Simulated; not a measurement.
**CH₅BZn: a spread of methods and bases**

Aim: run CH₅BZn under a spread of inputs, and see what each costs and gives.

Program: an electronic-structure code, Gaussian basis. Level of theory: the settings change from run to run. These are calculated values, not measurements.

**1. The relaxed structure**

The structure was relaxed beforehand with PBE0-D4 in a triple-zeta def2 set.

SMILES `C[BH][ZnH]`, 8 atoms, charge 0, spin multiplicity 1.

Atoms are counted from 1 here; the program's logs count them from 0.

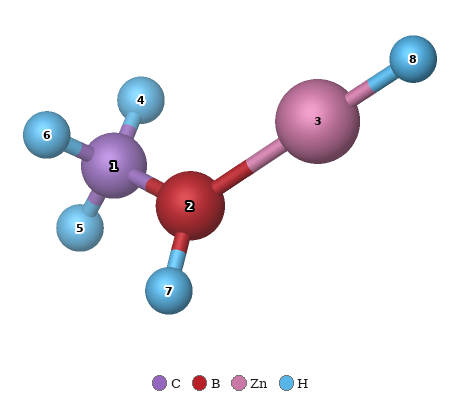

The geometry (carbon purple, boron red, zinc pink, hydrogen blue); atoms are numbered from 1 in the order of the file.

As a file:

```
C    -0.31913    0.91595   -0.70091
B     0.30017    0.17315    0.51815
Zn    0.16325   -1.87586    0.89348
H    -1.12437    0.41413   -1.23883
H    -0.58903    1.95895   -0.51026
H     0.53632    0.96708   -1.40122
H     0.96917    0.85419    1.25441
H     0.06363   -3.40758    1.18519
```

**2. revPBE0/pcseg-2**

Options: coordinates scaled by 1.12, D3(BJ) dispersion.

Contents of in.yaml:

```yaml
crystal:
  periodic: [false, false, false]
  atoms:
    - {symbol: C, position_ang: [-0.357430, 1.025864, -0.785023]}
    - {symbol: B, position_ang: [0.336194, 0.193926, 0.580326]}
    - {symbol: Zn, position_ang: [0.182842, -2.100965, 1.000697]}
    - {symbol: H, position_ang: [-1.259297, 0.463827, -1.387493]}
    - {symbol: H, position_ang: [-0.659713, 2.194027, -0.571491]}
    - {symbol: H, position_ang: [0.600675, 1.083136, -1.569371]}
    - {symbol: H, position_ang: [1.085471, 0.956690, 1.404943]}
    - {symbol: H, position_ang: [0.071269, -3.816494, 1.327411]}
basis:
  gaussian: {orbitals: pcseg-2}
hamiltonian: {xc: {name: revPBE0}, dispersion: d3bj}
output: {forces: true}
```

The run is started by

```sh
$ dft run in.yaml --threads 2 --pin off --events-out ev --progress --plain --max-ram 4352MiB
```

The log of the run:

```text
Functional definition: revPBE0
  name "revPBE0"
  cite "Zhang & Yang, Phys. Rev. Lett. 80, 890 (1998) doi:10.1103/PhysRevLett.80.890"
  cite "Adamo & Barone, J. Chem. Phys. 110, 6158 (1999) doi:10.1063/1.478522"
  cite "Perdew, Burke & Ernzerhof, Phys. Rev. Lett. 77, 3865 (1996) doi:10.1103/PhysRevLett.77.3865"
  parameter a = 0.25
  parameter kappa = 1.245
  parameter beta = 0.06672455060314922
  exchange = (1 - a)*pbe_x(kappa = kappa, mu = beta*pi^2/3) + a*exact_x
  correlation = pbe_c(beta = beta)
1118 factors; their error is unknown
mean field evaluation 1: about -50202.9514 eV, gradient 5.3e1 eV
mean field evaluation 2: about -50197.1720 eV, gradient 7.8e1 eV
mean field evaluation 4: about -50208.7400 eV, gradient 4.4e0 eV
mean field evaluation 8: about -50208.7752 eV, gradient 3.6e-2 eV
mean field evaluation 16: about -50208.9790 eV, gradient 1.5e-4 eV
mean field -50208.97903344 eV, -1845.1459466105 hartree, gradient 3.7e-5 eV, S^2 0.000000; 0 other end points of the search recorded, 0 dependent functions left out
the calculation of the forces begins
reference -50208.97908144 eV, -1845.1459483747 hartree; 23, 23 occupied and 163, 163 virtual orbitals, 1118 factors
Total energy: -50209.22665737 eV, -1845.1550466221 hartree
Atom 0 at    -0.357430     1.025864    -0.785023 Å, force     0.572055     0.231724    -0.603880 eV/Å
Atom 1 at     0.336194     0.193926     0.580326 Å, force    -0.112405     1.241221    -0.683918 eV/Å
Atom 2 at     0.182842    -2.100965     1.000697 Å, force    -0.038278    -0.118003    -0.011136 eV/Å
Atom 3 at    -1.259297     0.463827    -1.387493 Å, force     2.308178     1.413417     1.618610 eV/Å
Atom 4 at    -0.659713     2.194027    -0.571491 Å, force     0.736960    -2.992912    -0.484247 eV/Å
Atom 5 at     0.600675     1.083136    -1.569371 Å, force    -2.320685    -0.138491     1.853287 eV/Å
Atom 6 at     1.085471     0.956690     1.404943 Å, force    -1.252184    -1.217353    -1.390560 eV/Å
Atom 7 at     0.071269    -3.816494     1.327411 Å, force     0.106361     1.580396    -0.298155 eV/Å
Dipole moment:    -0.013185     0.180549    -0.098857 e Å
```

It took 3.8 s on 2 threads of Arm Neoverse V1, shared host.

Largest force 3.154 eV/Å, dipole 0.99 D.

**3. B97/cc-pVDZ**

Set apart from the defaults: unrestricted orbitals, the search for lower states set to light.

Contents of in.yaml:

```yaml
crystal:
  periodic: [false, false, false]
  atoms:
    - {symbol: C, position_ang: [-0.319134, 0.915950, -0.700914]}
    - {symbol: B, position_ang: [0.300173, 0.173148, 0.518148]}
    - {symbol: Zn, position_ang: [0.163252, -1.875861, 0.893480]}
    - {symbol: H, position_ang: [-1.124372, 0.414131, -1.238833]}
    - {symbol: H, position_ang: [-0.589029, 1.958953, -0.510260]}
    - {symbol: H, position_ang: [0.536317, 0.967085, -1.401224]}
    - {symbol: H, position_ang: [0.969171, 0.854188, 1.254414]}
    - {symbol: H, position_ang: [0.063633, -3.407584, 1.185189]}
basis:
  gaussian: {orbitals: cc-pVDZ}
magnetization: {spin_polarized: true, initial_magnetization: 0}
hamiltonian: {xc: {name: B97}}
scf: {lower_state_search: light}
```

Same command.

The log of the run:

```text
Functional definition: B97
  name "B97"
  cite "Becke, J. Chem. Phys. 107, 8554 (1997) doi:10.1063/1.475007"
  parameter cx = 0.1943
  parameter cx0 = 0.8094
  parameter cx1 = 0.5073
  parameter cx2 = 0.7481
  parameter css0 = 0.1737
  parameter css1 = 2.3487
  parameter css2 = -2.4868
  parameter cos0 = 0.9454
  parameter cos1 = 0.7471
  parameter cos2 = -4.5961
  exchange = spin_sum(e_x_unif_s*poly(b97_u_x, cx0, cx1, cx2)) + cx*exact_x
  correlation = spin_sum(e_c_pw_same_spin*poly(b97_u_same, css0, css1, css2))
      + integral(e_c_pw_opposite_spin*poly(b97_u_opposite, cos0, cos1, cos2))
956 factors; integrals over basis functions are off by at most 1.2e-3 eV
mean field evaluation 1: about -50205.5585 eV, gradient 3.8e1 eV
mean field evaluation 2: about -50200.5728 eV, gradient 5.9e1 eV
mean field evaluation 4: about -50211.4338 eV, gradient 2.7e0 eV
mean field evaluation 8: about -50211.5339 eV, gradient 8.7e-2 eV
mean field evaluation 16: about -50211.5339 eV, gradient 1.6e-5 eV
mean field -50211.53390303 eV, -1845.2398363363 hartree, gradient 1.6e-5 eV, S^2 0.000000; 0 other end points of the search recorded, 0 dependent functions left out
reference -50211.53393181 eV, -1845.2398373938 hartree; 23, 23 occupied and 73, 73 virtual orbitals, 956 factors
Total energy: -50211.53393181 eV, -1845.2398373938 hartree
```

Run time: 7.5 s. Hardware: 2 threads of Arm Neoverse V1, shared host.

⟨S²⟩ 0.000.

**4. CAM-B3LYP/def2-SVPD**

Options: atoms shaken by 0.15 Å.

Contents of in.yaml:

```yaml
crystal:
  periodic: [false, false, false]
  atoms:
    - {symbol: C, position_ang: [-0.395668, 0.841172, -0.910275]}
    - {symbol: B, position_ang: [0.233371, 0.200886, 0.457899]}
    - {symbol: Zn, position_ang: [0.199277, -1.896343, 1.068630]}
    - {symbol: H, position_ang: [-1.126968, 0.526725, -1.324489]}
    - {symbol: H, position_ang: [-0.269560, 2.088228, -0.215490]}
    - {symbol: H, position_ang: [0.591602, 0.784881, -1.310937]}
    - {symbol: H, position_ang: [1.098944, 0.855461, 1.008922]}
    - {symbol: H, position_ang: [0.098379, -3.297253, 1.323770]}
basis:
  gaussian: {orbitals: def2-SVPD}
hamiltonian: {xc: {name: CAM-B3LYP}}
```

Same command.

The log of the run:

```text
Functional definition: CAM-B3LYP
  name "CAM-B3LYP"
  cite "Yanai, Tew & Handy, Chem. Phys. Lett. 393, 51 (2004) doi:10.1016/j.cplett.2004.06.011"
  cite "Iikura, Tsuneda, Yanai & Hirao, J. Chem. Phys. 115, 3540 (2001) doi:10.1063/1.1383587"
  cite "Becke, Phys. Rev. A 38, 3098 (1988) doi:10.1103/PhysRevA.38.3098"
  cite "Lee, Yang & Parr, Phys. Rev. B 37, 785 (1988) doi:10.1103/PhysRevB.37.785"
  cite "Vosko, Wilk & Nusair, Can. J. Phys. 58, 1200 (1980) doi:10.1139/p80-159"
  parameter alpha = 0.19
  parameter beta = 0.46
  parameter omega = 0.33/bohr
  parameter ac = 0.81
  # Exact exchange under (alpha + beta erf(omega r))/r, Becke's under what is left of 1/r.
  exchange = (1 - alpha - beta)*b88_x + beta*b88_x_sr(omega) + alpha*exact_x + beta*exact_x_lr(omega)
  correlation = (1 - ac)*vwn5_c + ac*lyp_c
1066 factors; their error is unknown
362 factors; integrals over basis functions are off by at most 1.9e-5 eV
mean field evaluation 1: about -50199.2220 eV, gradient 4.7e1 eV
mean field evaluation 2: about -50198.7018 eV, gradient 5.2e1 eV
mean field evaluation 4: about -50203.9635 eV, gradient 2.5e0 eV
mean field evaluation 8: about -50203.9758 eV, gradient 2.8e-2 eV
mean field evaluation 16: about -50204.0792 eV, gradient 4.0e-5 eV
mean field -50204.07922866 eV, -1844.9658821062 hartree, gradient 4.0e-5 eV, S^2 0.000000; 0 other end points of the search recorded, 0 dependent functions left out
reference -50204.07936594 eV, -1844.9658871511 hartree; 23, 23 occupied and 91, 91 virtual orbitals, 1066 factors
Total energy: -50204.07936594 eV, -1844.9658871511 hartree
```

It took 2.1 s on 2 threads of Arm Neoverse V1, shared host.

**5. r2SCAN50/6-31G**

This run has density fitting with def2-universal-jkfit.

Contents of in.yaml:

```yaml
crystal:
  periodic: [false, false, false]
  atoms:
    - {symbol: C, position_ang: [-0.319134, 0.915950, -0.700914]}
    - {symbol: B, position_ang: [0.300173, 0.173148, 0.518148]}
    - {symbol: Zn, position_ang: [0.163252, -1.875861, 0.893480]}
    - {symbol: H, position_ang: [-1.124372, 0.414131, -1.238833]}
    - {symbol: H, position_ang: [-0.589029, 1.958953, -0.510260]}
    - {symbol: H, position_ang: [0.536317, 0.967085, -1.401224]}
    - {symbol: H, position_ang: [0.969171, 0.854188, 1.254414]}
    - {symbol: H, position_ang: [0.063633, -3.407584, 1.185189]}
basis:
  gaussian: {orbitals: 6-31G, fitting: {mean_field: def2-universal-jkfit}}
hamiltonian: {xc: {name: r2SCAN50}}
output: {forces: true}
```

Same command.

The log of the run:

```text
Functional definition: r2SCAN50
  name "r2SCAN50"
  cite "Bursch, Neugebauer, Ehlert & Grimme, J. Chem. Phys. 156, 134105 (2022) doi:10.1063/5.0086040"
  cite "Furness, Kaplan, Ning, Perdew & Sun, J. Phys. Chem. Lett. 11, 8208 (2020) doi:10.1021/acs.jpclett.0c02405"
  cite "Furness, Kaplan, Ning, Perdew & Sun, J. Phys. Chem. Lett. 11, 9248 (2020) doi:10.1021/acs.jpclett.0c03077"
  parent r2scan
  parameter a = 0.5
  parameter k0 = 0.174
  parameter k1 = 0.065
  parameter a1 = 4.9479
  exchange = (1 - a)*r2scan_x(k0 = k0, k1 = k1, a1 = a1) + a*exact_x
  correlation = r2scan_c
504 factors; integrals over basis functions are off by at most 6.9e-2 eV
mean field evaluation 1: about -50197.9439 eV, gradient 3.1e1 eV
mean field evaluation 2: about -50198.8384 eV, gradient 2.5e1 eV
mean field evaluation 4: about -50200.1074 eV, gradient 1.2e0 eV
mean field evaluation 8: about -50200.1093 eV, gradient 8.2e-3 eV
mean field -50200.10926978 eV, -1844.8199888083 hartree, gradient 7.9e-5 eV, S^2 0.000000; 0 other end points of the search recorded, 0 dependent functions left out
the calculation of the forces begins
reference -50200.10927781 eV, -1844.8199891033 hartree; 23, 23 occupied and 34, 34 virtual orbitals, 504 factors
Total energy: -50200.10927781 eV, -1844.8199891033 hartree
Atom 0 at    -0.319134     0.915950    -0.700914 Å, force     0.107798     0.140009    -0.263344 eV/Å
Atom 1 at     0.300173     0.173148     0.518148 Å, force    -0.014915    -0.229395     0.184177 eV/Å
Atom 2 at     0.163252    -1.875861     0.893480 Å, force     0.043783     0.226892    -0.009592 eV/Å
Atom 3 at    -1.124372     0.414131    -1.238833 Å, force     0.143843     0.116580     0.168594 eV/Å
Atom 4 at    -0.589029     1.958953    -0.510260 Å, force    -0.006998    -0.234363    -0.018020 eV/Å
Atom 5 at     0.536317     0.967085    -1.401224 Å, force    -0.172048     0.011190     0.058953 eV/Å
Atom 6 at     0.969171     0.854188     1.254414 Å, force    -0.098885    -0.128874    -0.096695 eV/Å
Atom 7 at     0.063633    -3.407584     1.185189 Å, force    -0.002578     0.097961    -0.024073 eV/Å
Dipole moment:    -0.008113     0.210210    -0.139130 e Å
```

Wall time 1.9 s (2 threads of Arm Neoverse V1, shared host).

Largest force 0.317 eV/Å, dipole 1.21 D.

**6. B97M-V/def2-mTZVPP**

Options: coordinates scaled by 0.92.

Contents of in.yaml:

```yaml
crystal:
  periodic: [false, false, false]
  atoms:
    - {symbol: C, position_ang: [-0.293603, 0.842674, -0.644841]}
    - {symbol: B, position_ang: [0.276159, 0.159296, 0.476697]}
    - {symbol: Zn, position_ang: [0.150191, -1.725792, 0.822001]}
    - {symbol: H, position_ang: [-1.034423, 0.381001, -1.139726]}
    - {symbol: H, position_ang: [-0.541907, 1.802237, -0.469439]}
    - {symbol: H, position_ang: [0.493411, 0.889718, -1.289126]}
    - {symbol: H, position_ang: [0.891637, 0.785853, 1.154061]}
    - {symbol: H, position_ang: [0.058543, -3.134977, 1.090374]}
basis:
  gaussian: {orbitals: def2-mTZVPP}
hamiltonian: {xc: {name: B97M-V}}
output: {forces: true}
```

Same command.

The log of the run:

```text
Functional definition: B97M-V
  name "B97M-V"
  cite "Mardirossian & Head-Gordon, J. Chem. Phys. 142, 074111 (2015) doi:10.1063/1.4907719"
  cite "Becke, J. Chem. Phys. 107, 8554 (1997) doi:10.1063/1.475007"
  cite "Vydrov & Van Voorhis, J. Chem. Phys. 133, 244103 (2010) doi:10.1063/1.3521275"
  # Of w^i u^j: cxij and so on, Table III.
  parameter cx00 = 1.000
  parameter cx01 = 1.308
  parameter cx02 = 1.901
  parameter cx10 = 0.416
  parameter cx11 = 3.070
  parameter css00 = 1.000
  parameter css02 = -1.855
  parameter css10 = -5.668
  parameter css32 = -20.497
  parameter css42 = -20.364
  parameter cos00 = 1.000
  parameter cos01 = 1.573
  parameter cos03 = -6.298
  parameter cos10 = 2.535
  parameter cos32 = -6.427
  parameter b = 6.0
  parameter c = 0.01
  gx(w, u) = cx00 + cx01*u + cx02*u^2 + (cx10 + cx11*u)*w
  gss(w, u) = css00 + css02*u^2 + css10*w + (css32*w^3 + css42*w^4)*u^2
  gos(w, u) = cos00 + cos01*u + cos03*u^3 + cos10*w + cos32*w^3*u^2
  exchange = spin_sum(e_x_unif_s*gx(b97_w, b97_u_x))
  correlation = spin_sum(e_c_pw_mod_same_spin*gss(b97_w, b97_u_same))
      + integral(e_c_pw_mod_opposite_spin*gos(b97_w_opposite, b97_u_opposite)) + vv10(b, c)
1026 factors; their error is unknown
mean field evaluation 1: about -50193.6929 eV, gradient 7.2e1 eV
mean field evaluation 2: about -50176.7697 eV, gradient 1.3e2 eV
mean field evaluation 4: about -50203.2334 eV, gradient 9.9e0 eV
mean field evaluation 8: about -50203.3347 eV, gradient 1.6e-1 eV
mean field evaluation 16: about -50203.3348 eV, gradient 4.6e-5 eV
mean field -50203.33475448 eV, -1844.9385231845 hartree, gradient 4.6e-5 eV, S^2 0.000000; 0 other end points of the search recorded, 0 dependent functions left out
the calculation of the forces begins
reference -50203.33482065 eV, -1844.9385256165 hartree; 23, 23 occupied and 73, 73 virtual orbitals, 1026 factors
Total energy: -50203.33482065 eV, -1844.9385256165 hartree
Atom 0 at    -0.293603     0.842674    -0.644841 Å, force    -0.887529     0.103298     0.146920 eV/Å
Atom 1 at     0.276159     0.159296     0.476697 Å, force     0.375167    -1.385702     1.209820 eV/Å
Atom 2 at     0.150191    -1.725792     0.822001 Å, force     0.013425    -0.222796     0.071517 eV/Å
Atom 3 at    -1.034423     0.381001    -1.139726 Å, force    -2.664174    -1.598810    -1.900831 eV/Å
Atom 4 at    -0.541907     1.802237    -0.469439 Å, force    -0.867055     3.459899     0.502863 eV/Å
Atom 5 at     0.493411     0.889718    -1.289126 Å, force     2.609585     0.174860    -2.134315 eV/Å
Atom 6 at     0.891637     0.785853     1.154061 Å, force     1.556418     1.553390     1.709416 eV/Å
Atom 7 at     0.058543    -3.134977     1.090374 Å, force    -0.135838    -2.084139     0.394609 eV/Å
Dipole moment:    -0.029016     0.222997    -0.169631 e Å
```

It took 6.5 s on 2 threads of Arm Neoverse V1, shared host.

Largest force 3.642 eV/Å, dipole 1.35 D.

[end of part 1 of 2]
